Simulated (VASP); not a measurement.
**Dielectric calculation, with input and output: TiO₂**

The run: dielectric calculation of TiO₂ (I4₁/amd, 6 atoms in the cell). Method and program: Kohn-Sham DFT of a periodic cell, LDA, VASP PAW LDA potentials, recommended, no spin polarisation (VASP 6.6.1).

The structure derives from an entry of the Crystallography Open Database. It belongs to a series of runs on one base structure; here: grid = ENCUT=250 k=3x3x3 EDIFF=1e-08 PREC=Accurate LREAL=False SIGMA=0.01.

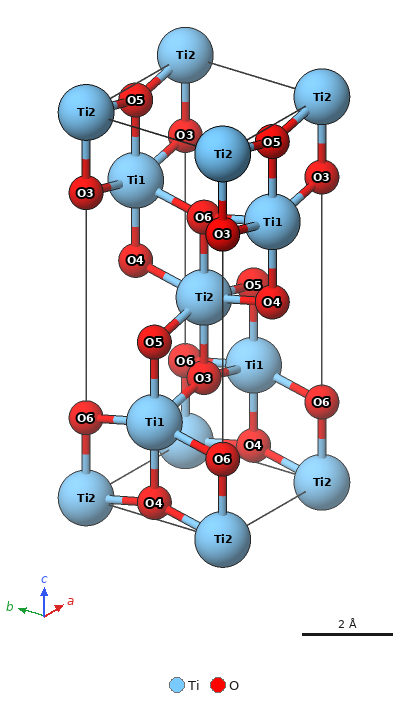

**Figure 1.** The structure as given in the input (ball-and-stick view of the cell 2 times as large as that of the calculation, set on its symmetry axes, seen at an oblique angle; atoms are numbered from 1 in the order of the input). Near neighbours in the crystal (not all of them lie inside the picture): Ti has 6 O at 1.93 to 1.98 Å; O has 3 Ti at 1.93 to 1.98 Å.

**Key numbers**

| quantity | value |
| --- | --- |
| outcome | converged |
| space group (tolerance 0.01 Å) | I4₁/amd (141) |
| electrons treated | 48 |
| Fermi energy of the self-consistent step | 3.088 eV |
| gap on the k-point mesh | 2.21 eV |
| ε∞ (xx, yy, zz) | 6.93, 6.93, 6.30 |
| hardware | 1 thread of Intel Xeon (Granite Rapids), 64 GiB of memory available, shared host |
| wall time | 70 s |
| peak memory | 0.15 GiB |

**Remarks**

Settings chosen away from the usual ones: grid = ENCUT=250 k=3x3x3 EDIFF=1e-08 PREC=Accurate LREAL=False SIGMA=0.01. The settings depart from the standard set-up of this series, which can bear on the numbers.

**INCAR**
```
SYSTEM = TiO2
PREC = Accurate
ENCUT = 250
EDIFF = 1E-8
ISMEAR = 0
SIGMA = 0.01
LREAL = .False.
LASPH = .True.
NELM = 100
ALGO = Normal
ISIF = 2
LWAVE = .False.
LCHARG = .False.
GGA = CA
LEPSILON = .True.
```

**KPOINTS**
```
regular mesh
0
Gamma
  3 3 3
  0 0 0
```

**POSCAR**
```
TiO2
1.0
   -1.8921000000      1.8921000000      4.7573000000
    1.8921000000     -1.8921000000      4.7573000000
    1.8921000000      1.8921000000     -4.7573000000
Ti O
2 4
Direct
    0.7500000000      0.2500000000      0.5000000000
    0.0000000000      0.0000000000      0.0000000000
    0.7919000000      0.7919000000      0.0000000000
    0.5419000000      0.0419000000      0.5000000000
    0.9581000000      0.4581000000      0.5000000000
    0.2081000000      0.2081000000      0.0000000000
```

Launched with:
```bash
cat potpaw_LDA.64/Ti_sv/POTCAR potpaw_LDA.64/O/POTCAR > POTCAR
mpirun -np 1 vasp_std > vasp.out
```

**OSZICAR**
```
N       E                     dE             d eps       ncg     rms          rms(c)
DAV:   1     0.463516273235E+03    0.46352E+03   -0.16555E+04   336   0.125E+03
DAV:   2    -0.243013877202E+02   -0.48782E+03   -0.47047E+03   452   0.436E+02
DAV:   3    -0.704960312881E+02   -0.46195E+02   -0.45991E+02   480   0.144E+02
DAV:   4    -0.732645523707E+02   -0.27685E+01   -0.27672E+01   488   0.305E+01
DAV:   5    -0.733397219987E+02   -0.75170E-01   -0.75163E-01   428   0.399E+00    0.294E+01
DAV:   6    -0.608828845749E+02    0.12457E+02   -0.69217E+01   420   0.834E+01    0.110E+01
DAV:   7    -0.605658655176E+02    0.31702E+00   -0.77135E+00   472   0.195E+01    0.745E+00
DAV:   8    -0.604301374850E+02    0.13573E+00   -0.15771E+00   420   0.114E+01    0.216E+00
DAV:   9    -0.603888036835E+02    0.41334E-01   -0.75032E-01   432   0.793E+00    0.121E+00
DAV:  10    -0.603777451846E+02    0.11058E-01   -0.12960E-01   480   0.239E+00    0.308E-01
[... 222 further cycles ...]
RMM:  11    -0.103548696592E+01    0.37026E-04   -0.35618E-05   719   0.168E-02    0.195E-03
RMM:  12    -0.103549490807E+01   -0.79421E-05   -0.15076E-05   736   0.868E-03    0.672E-04
RMM:  13    -0.103550112141E+01   -0.62133E-05   -0.35669E-05   765   0.481E-03    0.367E-04
RMM:  14    -0.103550427356E+01   -0.31521E-05   -0.11078E-05   772   0.235E-03    0.136E-04
RMM:  15    -0.103550517433E+01   -0.90077E-06   -0.17266E-05   761   0.133E-03    0.115E-04
RMM:  16    -0.103550661191E+01   -0.14376E-05   -0.50739E-06   727   0.818E-04    0.270E-05
RMM:  17    -0.103550633894E+01    0.27296E-06   -0.33055E-06   723   0.510E-04    0.422E-05
RMM:  18    -0.103550715893E+01   -0.81998E-06   -0.31601E-06   666   0.378E-04    0.207E-05
RMM:  19    -0.103550701154E+01    0.14739E-06   -0.10053E-06   618   0.293E-04    0.150E-05
RMM:  20    -0.103550730802E+01   -0.29649E-06   -0.25166E-07   546   0.248E-04    0.418E-06
```

**Parts of OUTCAR**
```
SYSTEM = TiO2
   PREC = Accurate
   ENCUT = 250
   EDIFF = 1E-8
   ISMEAR = 0
   LREAL = .False.
   LASPH = .True.
   NELM = 100
   ISIF = 2
   GGA = CA
   LEPSILON = .True.

 Found      6 irreducible k-points:

 Following reciprocal coordinates:
            Coordinates               Weight
  0.000000  0.000000  0.000000      1.000000
  0.333333  0.000000  0.000000      8.000000
  0.333333  0.333333  0.000000      8.000000
 -0.333333  0.333333  0.000000      4.000000
 -0.333333  0.333333  0.333333      4.000000
 -0.333333 -0.333333  0.333333      2.000000
   k-points           NKPTS =      6   k-points in BZ     NKDIM =      6   number of bands    NBANDS=     28
   number of dos      NEDOS =    301   number of ions     NIONS =      6
   total plane-waves  NPLWV =  21952
   dimension x,y,z NGX =    28 NGY =   28 NGZ =   28
   dimension x,y,z NGXF=    56 NGYF=   56 NGZF=   56
   ions per type =               2   4
   NGX,Y,Z   is equivalent  to a cutoff of   8.53,  8.53,  8.53 a.u.
   NGXF,Y,Z  is equivalent  to a cutoff of  17.06, 17.06, 17.06 a.u.
 SYSTEM =  TiO2
   PREC   = accura    normal or accurate (medium, high low for compatibility)
   ISTART =      0    job   : 0-new  1-cont  2-samecut
   ICHARG =      2    charge: 1-file 2-atom 10-const
   ISPIN  =      1    spin polarized calculation?
   LNONCOLLINEAR =      F non collinear calculations
   LSORBIT =      F    spin-orbit coupling
   LASPH  =      T    aspherical Exc in radial PAW
   ENCUT  =  250.0 eV  18.37 Ry    4.29 a.u.   7.04  7.04  7.04*2*pi/ulx,y,z
   NELM   =    100;   NELMIN=  2; NELMDL= -5     # of ELM steps
   EDIFF  = 0.1E-07   stopping-criterion for ELM
   LREAL  =      F    real-space projection
   EDIFFG = 0.1E-06   stopping-criterion for IOM
   NSW    =      0    number of steps for IOM
   IBRION =     -1    ionic relax: 0-MD 1-quasi-New 2-CG
   NFREE  =      0    steps in history (QN), initial steepest desc. (CG)
   ISIF   =      2    stress and relaxation
   ISYM   =      2    0-nonsym 1-usesym 2-fastsym
   POTIM  = 0.5000    time-step for ionic-motion
   TEBEG  =    0.0;   TEEND  =   0.0 temperature during run
   PSTRESS=    0.0 pullay stress
   NELECT =      48.0000    total number of electrons
   NUPDOWN=      -1.0000    fix difference up-down
   EMIN   =  10.00;   EMAX   =-10.00  energy-range for DOS
   EFERMI =   0.00;   METHOD = LEGACY
   ISMEAR =     0;   SIGMA  =   0.01  broadening in eV -4-tet -1-fermi 0-gaus
   EFERMI_NEDOS =   21; number of points for ismear=-14 and -15
   IALGO  =     38    algorithm
   IMIX   =      4    mixing-type and parameters
     AMIX     =   0.40;   BMIX     =  1.00
     AMIX_MAG =   1.60;   BMIX_MAG =  1.00
  volume/ion in A,a.u.               =      11.35        76.62
  Fermi-wavevector in a.u.,A,eV,Ry     =   1.456752  2.752862 28.873289  2.122127
  Thomas-Fermi vector in A             =   2.573634
   LORBIT       =      0    0 simple, 1 ext, 2 COOP (PROOUT), +10 PAW based schemes
   GGA     = CA    functional components
   LHFCALC =     F    Hartree Fock is set to
   AEXX    =    0.0000 exact exchange contribution
   IVDW    =     0    specifies the selected vdW correction
   LEPSILON=     T    determine dielectric tensor
   LRPA    =     F    only Hartree local field effects (RPA)
 non-spin polarized calculation
 Gauss-broadening in eV      SIGMA  =   0.01
  energy-cutoff  :      250.00
  volume of cell :       68.13
 maximum number of plane-waves:       618
   NGX = 13   NGY = 13   NGZ = 13

--------------------------------------- Ionic step        1  -------------------------------------------

 number of electron      48.0000010 magnetization

 E-fermi :   3.0879     XC(G=0): -11.3507     alpha+bet :-12.5391

 val. band max:        2.9009282117   @ k =  -0.3333   0.3333   0.0000
 cond. band min:       5.1089475531   @ k =   0.0000   0.0000   0.0000
 fundamental gap:      2.2080193414
 Fermi energy:         3.0878703054

 k-point     1 :       0.0000    0.0000    0.0000
  band No.  band energies     occupation
      1     -52.5564      2.00000
      2     -52.4881      2.00000
      3     -29.4558      2.00000
      4     -29.2111      2.00000
      5     -29.2111      2.00000
      6     -29.1347      2.00000
      7     -29.1347      2.00000
      8     -29.0360      2.00000
      9     -14.6692      2.00000
     10     -13.6853      2.00000
     11     -13.5065      2.00000
     12     -13.2066      2.00000
     13      -0.9517      2.00000
     14      -0.8725      2.00000
     15      -0.8725      2.00000
     16      -0.3714      2.00000
     17       0.9894      2.00000
     18       0.9894      2.00000
     19       1.0073      2.00000
     20       2.2935      2.00000
     21       2.2935      2.00000
     22       2.3295      2.00000
     23       2.5992      2.00000
     24       2.5992      2.00000
     25       5.1089      0.00000
     26       5.8707      0.00000
     27       7.0445      0.00000
     28       7.0465      0.00000

 k-point     2 :       0.3333    0.0000    0.0000
  band No.  band energies     occupation
      1     -52.5433      2.00000
      2     -52.4991      2.00000
      3     -29.4354      2.00000
      4     -29.3130      2.00000
      5     -29.2183      2.00000
      6     -29.1668      2.00000
      7     -29.1224      2.00000
      8     -29.0545      2.00000
      9     -14.2655      2.00000
     10     -13.5242      2.00000
     11     -13.3540      2.00000
     12     -13.1163      2.00000
     13      -1.7333      2.00000
     14      -0.9421      2.00000
     15      -0.8016      2.00000
     16      -0.6164      2.00000
     17      -0.1725      2.00000
     18       0.8213      2.00000
     19       1.0283      2.00000
     20       1.1285      2.00000
     21       1.3157      2.00000
     22       2.1012      2.00000
     23       2.1748      2.00000
     24       2.4694      2.00000
     25       6.1125      0.00000
     26       6.4232      0.00000
     27       6.5835      0.00000
     28       6.6449      0.00000

 k-point     3 :       0.3333    0.3333    0.0000
  band No.  band energies     occupation
      1     -52.5276      2.00000
      2     -52.5109      2.00000
      3     -29.4112      2.00000
      4     -29.3726      2.00000
      5     -29.2610      2.00000
      6     -29.2219      2.00000
      7     -29.0968      2.00000
      8     -29.0708      2.00000
      9     -13.6736      2.00000
     10     -13.3864      2.00000
     11     -13.1838      2.00000
     12     -13.0790      2.00000
     13      -1.7839      2.00000
     14      -1.7014      2.00000
     15      -0.7379      2.00000
     16      -0.6146      2.00000
     17      -0.3666      2.00000
     18      -0.1519      2.00000
     19      -0.0442      2.00000
     20       0.3268      2.00000
     21       1.2656      2.00000
     22       1.9062      2.00000
     23       2.5269      2.00000
     24       2.8060      2.00000
     25       6.1766      0.00000
     26       6.4431      0.00000
     27       6.5187      0.00000
     28       6.6939      0.00000

 k-point     4 :      -0.3333    0.3333    0.0000
  band No.  band energies     occupation
      1     -52.5352      2.00000
      2     -52.5018      2.00000
      3     -29.4468      2.00000
      4     -29.3494      2.00000
      5     -29.2577      2.00000
      6     -29.2223      2.00000
      7     -29.1152      2.00000
      8     -29.0412      2.00000
      9     -13.8358      2.00000
     10     -13.2856      2.00000
     11     -13.1678      2.00000
     12     -12.9987      2.00000
     13      -1.7470      2.00000
     14      -1.5622      2.00000
     15      -1.2535      2.00000
     16      -0.2675      2.00000
     17      -0.0879      2.00000
     18      -0.0574      2.00000
     19       0.0109      2.00000
     20       0.3127      2.00000
     21       0.9598      2.00000
     22       2.0292      2.00000
     23       2.4315      2.00000
     24       2.9009      2.00000
     25       6.0885      0.00000
     26       6.3577      0.00000
     27       6.5252      0.00000
     28       6.8887      0.00000

 k-point     5 :      -0.3333    0.3333    0.3333
  band No.  band energies     occupation
      1     -52.5295      2.00000
      2     -52.5124      2.00000
      3     -29.3887      2.00000
      4     -29.3083      2.00000
      5     -29.2274      2.00000
      6     -29.1889      2.00000
      7     -29.1132      2.00000
      8     -29.0865      2.00000
      9     -14.0694      2.00000
     10     -13.5269      2.00000
     11     -13.4558      2.00000
     12     -13.1973      2.00000
     13      -1.8085      2.00000
     14      -0.7517      2.00000
     15      -0.7245      2.00000
     16      -0.3144      2.00000
     17      -0.1177      2.00000
     18       0.1815      2.00000
     19       0.7330      2.00000
     20       1.3387      2.00000
     21       1.7894      2.00000
     22       2.1886      2.00000
     23       2.2006      2.00000
     24       2.3537      2.00000
     25       6.0358      0.00000
     26       6.4608      0.00000
     27       6.5640      0.00000
     28       6.6273      0.00000

 k-point     6 :      -0.3333   -0.3333    0.3333
  band No.  band energies     occupation
      1     -52.5402      2.00000
      2     -52.5068      2.00000
      3     -29.3540      2.00000
      4     -29.2310      2.00000
      5     -29.2310      2.00000
      6     -29.1442      2.00000
      7     -29.1147      2.00000
      8     -29.1147      2.00000
      9     -14.3872      2.00000
     10     -13.8238      2.00000
     11     -13.5973      2.00000
     12     -13.3641      2.00000
     13      -0.8151      2.00000
     14      -0.8146      2.00000
     15      -0.8146      2.00000
     16      -0.7475      2.00000
     17       0.9658      2.00000
     18       0.9658      2.00000
     19       1.5003      2.00000
     20       1.7214      2.00000
     21       1.9007      2.00000
     22       1.9007      2.00000
     23       2.7725      2.00000
     24       2.7725      2.00000
     25       5.2903      0.00000
     26       5.6684      0.00000
     27       6.8414      0.00000
     28       6.8414      0.00000

  FORCE on cell =-STRESS in cart. coord.  units (eV):
  Direction    XX          YY          ZZ          XY          YZ          ZX
  --------------------------------------------------------------------------------------
  -------------------------------------------------------------------------------------
  Total      -42.3257226    -42.3257226    -42.2686966      0.0000000      0.0000000      0.0000000
  in kB     -995.4197690   -995.4197690   -994.0786269      0.0000000      0.0000000      0.0000000
  external PRESSURE =    -994.9727216 kB  Pullay stress =       0.0000000 kB

 VOLUME and BASIS-vectors are now :
 -----------------------------------------------------------------------------
  energy-cutoff  :      250.00
  volume of cell :       68.13
      direct lattice vectors                 reciprocal lattice vectors
    -1.892100000  1.892100000  4.757300000     0.000000000  0.264256646  0.105101633
     1.892100000 -1.892100000  4.757300000     0.264256646  0.000000000  0.105101633
     1.892100000  1.892100000 -4.757300000     0.264256646  0.264256646  0.000000000

 POSITION                                       TOTAL-FORCE (eV/Angst)
 -----------------------------------------------------------------------------------
      0.00000      1.89210      2.37865        -0.000000     -0.000000     -0.000000
      0.00000      0.00000      0.00000        -0.000000     -0.000000     -0.000000
      0.00000      0.00000      7.53461         0.000000     -0.000000     -0.080213
      0.00000      1.89210      0.39866        -0.000000      0.000000     -0.080213
      0.00000      1.89210      4.35864        -0.000000      0.000000      0.080213
      0.00000      0.00000      1.97999         0.000000     -0.000000      0.080213
 -----------------------------------------------------------------------------------
    total drift:                                0.000000      0.000000      0.000000

  FREE ENERGIE OF THE ION-ELECTRON SYSTEM (eV)
  ---------------------------------------------------
  free  energy   TOTEN  =       -60.3765861069 eV

  energy  without entropy=      -60.3765861069  energy(sigma->0) =      -60.37658611

 HEAD OF MICROSCOPIC STATIC DIELECTRIC TENSOR (INDEPENDENT PARTICLE, excluding Hartree and local field effects)
 ------------------------------------------------------
           7.140008     0.000000     0.000000
           0.000000     7.140008     0.000000
           0.000000     0.000000     6.666244
 ------------------------------------------------------

 Free energy of the ion-electron system (eV)
  ---------------------------------------------------
  ---------------------------------------------------
  free energy    TOTEN  =        -1.15354690 eV

  energy without entropy =       -1.15354690

------------------------ aborting loop because EDIFF is reached ----------------------------------------

--------------------------------------- Ionic step        2  -------------------------------------------

------------------------ aborting loop because EDIFF is reached ----------------------------------------

--------------------------------------- Ionic step        3  -------------------------------------------

 Free energy of the ion-electron system (eV)
  ---------------------------------------------------
  ---------------------------------------------------
  free energy    TOTEN  =        -1.03550731 eV

  energy without entropy =       -1.03550731

------------------------ aborting loop because EDIFF is reached ----------------------------------------

 PIEZOELECTRIC TENSOR FIELD DIRECTION 3  (e Angst)
 -----------------------------------------------------------------------------
    -0.00107  0.00000  0.00000           ( -0.00001  0.00000  0.00000)
     0.00000 -0.00107  0.00000           (  0.00000 -0.00001  0.00000)
     0.00000  0.00000 -0.00014           (  0.00000  0.00000 -0.00007)

 PIEZOELECTRIC TENSOR FIELD DIRECTION 3  (C/m^2)
 -----------------------------------------------------------------------------
    -0.00025  0.00000  0.00000
     0.00000 -0.00025  0.00000
     0.00000  0.00000 -0.00003

 MACROSCOPIC STATIC DIELECTRIC TENSOR (including local field effects in DFT)
 ------------------------------------------------------
           6.926502     0.000000     0.000000
           0.000000     6.926502    -0.000000
           0.000000     0.000000     6.295998
 ------------------------------------------------------

 PIEZOELECTRIC TENSOR (including local field effects)  for field in x, y, z        (e  Angst)
          XX          YY          ZZ          XY          YZ          ZX
  --------------------------------------------------------------------------------
  x    -0.00000     0.00000    -0.00000     0.00000     0.00000     0.00000
  y     0.00000     0.00000     0.00000     0.00000     0.00000     0.00000
  z     0.00000     0.00000     0.00000     0.00000     0.00000     0.00000

 PIEZOELECTRIC TENSOR (including local field effects)  for field in x, y, z        (C/m^2)
          XX          YY          ZZ          XY          YZ          ZX
  --------------------------------------------------------------------------------
  x    -0.00000     0.00000    -0.00000     0.00000     0.00000     0.00000
  y     0.00000     0.00000     0.00000     0.00000     0.00000     0.00000
  z     0.00000     0.00000     0.00000     0.00000     0.00000     0.00000

 BORN EFFECTIVE CHARGES (including local field effects) (in |e|, cummulative output)
 ---------------------------------------------------------------------------------
 ion    1
    1     6.57100    -0.00000     0.00000
    2     0.00000     6.57100     0.00000
    3     0.00000     0.00000     5.81501
 ion    2
    1     6.57100    -0.00000     0.00000
    2     0.00000     6.57100     0.00000
    3     0.00000     0.00000     5.81501
 ion    3
    1    -5.48303     0.00000     0.00000
    2    -0.00000    -1.08797     0.00000
    3     0.00000     0.00000    -2.90750
 ion    4
    1    -1.08797    -0.00000    -0.00000
    2    -0.00000    -5.48303     0.00000
    3     0.00000     0.00000    -2.90750
 ion    5
    1    -5.48303     0.00000    -0.00000
    2     0.00000    -1.08797     0.00000
    3    -0.00000     0.00000    -2.90750
 ion    6
    1    -1.08797     0.00000     0.00000
    2    -0.00000    -5.48303     0.00000
    3     0.00000     0.00000    -2.90750
```

**CONTCAR**
```
TiO2
   1.00000000000000
    -1.8920999999999999    1.8920999999999999    4.7572999999999999
     1.8920999999999999   -1.8920999999999999    4.7572999999999999
     1.8920999999999999    1.8920999999999999   -4.7572999999999999
  Ti              O
     2     4
Direct
     0.7500000000000000    0.2500000000000000    0.5000000000000000
     0.0000000000000000    0.0000000000000000    0.0000000000000000
     0.7918999999999983    0.7918999999999983    0.0000000000000000
     0.5418999999999983    0.0418999999999983    0.5000000000000000
     0.9581000000000017    0.4581000000000017    0.5000000000000000
     0.2081000000000017    0.2081000000000017    0.0000000000000000

  0.00000000E+00  0.00000000E+00  0.00000000E+00
  0.00000000E+00  0.00000000E+00  0.00000000E+00
  0.00000000E+00  0.00000000E+00  0.00000000E+00
  0.00000000E+00  0.00000000E+00  0.00000000E+00
  0.00000000E+00  0.00000000E+00  0.00000000E+00
  0.00000000E+00  0.00000000E+00  0.00000000E+00
```
